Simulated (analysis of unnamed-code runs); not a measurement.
# A hopping polaron: electron on Cr in SrCrF₄

In SrCrF₄ (I4/mcm) one electron was added, which traps itself on a Cr atom with the lattice distorted round it. The picture follows the energy (PBEsol+U, 48 atoms) while all atoms move in a straight line from the structure with the electron on one atom to that with it on another, 4.0 Å away, keeping the lowest state found at each point.

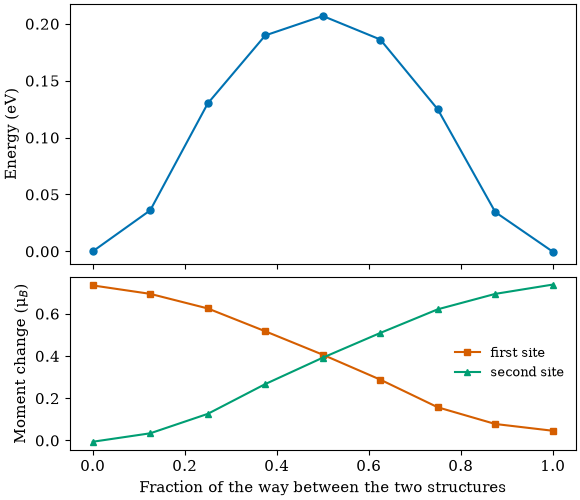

The energy rises to 0.21 eV halfway, and both ends are alike. At the start the electron sits on the first Cr atom, whose moment differs from that in the host by 0.73 μB; at the end it sits on the second. At the top both atoms share it (0.41 and 0.39 μB). The host's moments were all set parallel; with another order the hop can cost something else. The straight line between the structures isn't the lowest path, and only a few of its points were run, so this is a rough figure for the barrier. Both the trapping and the barrier depend on the U that was chosen. Whether SrCrF₄ takes this structure at room conditions isn't tested here.

Unless a measurement is named, the values are calculated.

Wall times in the study that this comes from, which may hold more runs than are used here (PBEsol+U, spin-polarised, SrCrF4, cutoff 420 eV), all on 4 threads of Intel Xeon at 2.60GHz (Ice Lake), shared host:

| run | atoms | charge | k-mesh | runs | wall time |
| --- | --- | --- | --- | --- | --- |
| cell relaxation | 12 | 0 | 7×7×7 | 1 | 58 s |
| relaxation of atoms | 48 | 0 | 1×1×1 | 1 | 24 s |
| relaxation of atoms | 48 | -1 | 1×1×1 | 2 | 56 s each |
| SCF, from a saved state | 48 | -1 | 1×1×1 | 10 | 8.6 to 18 s each |
| SCF | 48 | -1 | 1×1×1 | 1 | 14 s |

Each time is that of one step. Some steps read the files of earlier runs, which need not all be listed here.
